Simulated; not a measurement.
## Si2Ni (Fm-3m): energy less the reference against volume, fitted and tested on a withheld row

System: Si2Ni (Fm-3m), 2 Si and 1 Ni in the cell. From the study “Phonons of Si2Ni (Fm-3m) against volume”.

Method: DFT PBEsol, scalar-relativistic, plane waves, PAW; PAW set soft_1. Settings shared by all rows: cutoff 420 eV. The runs are without spin polarisation, although Ni often carries a moment. The PAW files were made for PBE; the program adapts parts of them to the functional of the run, but their partial waves stay those of PBE, an approximation that was not tested in this session. Only the zone centre was solved, so an instability at another wavevector cannot show here.

Each row is one cell with its response, relaxed at fixed volume as far as symmetry leaves anything free; energies are extrapolated to zero smearing, and E0 is that at rest; shape and atoms are relaxed in each cell where symmetry leaves them free; all runs use 16×16×16 k points and Methfessel-Paxton smearing of 0.2 eV.

The table, with one value held back:

| volume (Å³/atom) | energy less the reference (meV/atom) |
| --- | --- |
| 11.742 | 78.99 |
| 12.003 | 48.46 |
| 12.263 | 26.16 |
| 12.524 | 11.17 |
| 12.785 | 2.67 |
| 12.916 | 0.65 |
| 13.046 | 0.00 |
| 13.307 | ? |
| 13.568 | 9.72 |
| 13.829 | 21.02 |

**Question.** Choose a law, fit it, and give the withheld energy less the reference (volume = 13.307 Å³/atom).

**Law.** Energy against volume follows the Birch–Murnaghan form, which is a polynomial in the Eulerian strain: third order, a cubic in t = (V/12.916)^(−2/3) − 1. In symbols, E = c0 + c1 t + c2 t² + c3 t³, with energy less the reference in meV/atom.

**Fit.** Least squares on 9 rows gives c0 = 0.64649, c1 = 194.947, c2 = 14896.4 and c3 = 5228.42.

| volume (Å³/atom) | t | computed | fit | computed − fit |
| --- | --- | --- | --- | --- |
| 11.742 | 0.065591 | 78.99 | 78.996 | -0.006 |
| 12.003 | 0.050087 | 48.46 | 48.439 | 0.021 |
| 12.263 | 0.035192 | 26.16 | 26.184 | -0.024 |
| 12.524 | 0.020759 | 11.17 | 11.160 | 0.010 |
| 12.785 | 0.0068193 | 2.67 | 2.670 | 0.000 |
| 12.916 | 0 | 0.65 | 0.646 | 0.004 |
| 13.046 | -0.0066542 | 0.00 | 0.007 | -0.007 |
| 13.568 | -0.032298 | 9.72 | 9.714 | 0.006 |
| 13.829 | -0.044513 | 21.02 | 21.023 | -0.003 |

The slope vanishes at t = -0.006566, so the minimum lies at V = 12.916 × (1 + t)^(−3/2) = 13.04 Å³/atom. There B = V d²E/dV² = (4/9)(1 + t)² (d²E/dt²) / V = 159 GPa.

**Prediction.** At volume = 13.307 Å³/atom, t = -0.019686, so the law predicts 2.542 meV/atom. The computed value is 2.55 meV/atom, 0.008 above the prediction. The row lies between fitted rows, so this is an interpolation. The miss is smaller than the rms residual of the fit, 0.012.

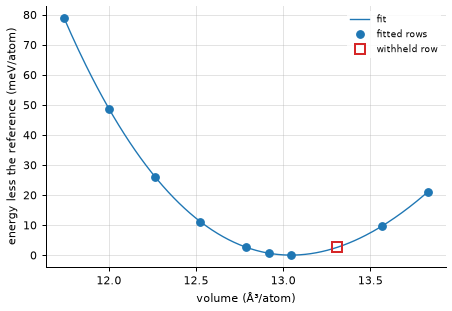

The rows, the fitted law and the withheld row.

Wall times in the study that this comes from, which may hold more runs than are used here (PBEsol, Si2Ni, 3 atoms, cutoff 420 eV), all on 4 threads of Arm Neoverse V1, shared host:

| run | k-mesh | runs | wall time |
| --- | --- | --- | --- |
| cell relaxation | 14×14×14 | 1 | 5.3 s |
| cell relaxation | 16×16×16 | 1 | 6.9 s |
| DFPT phonons | 16×16×16 | 10 | 19 to 21 s each |
| SCF | 16×16×16 | 9 | 1.7 to 2 s each |

[Hosts, paths, dates, database ids (printed as entryN), source tags and the programs' standing remarks are cut or masked in the printed files.]
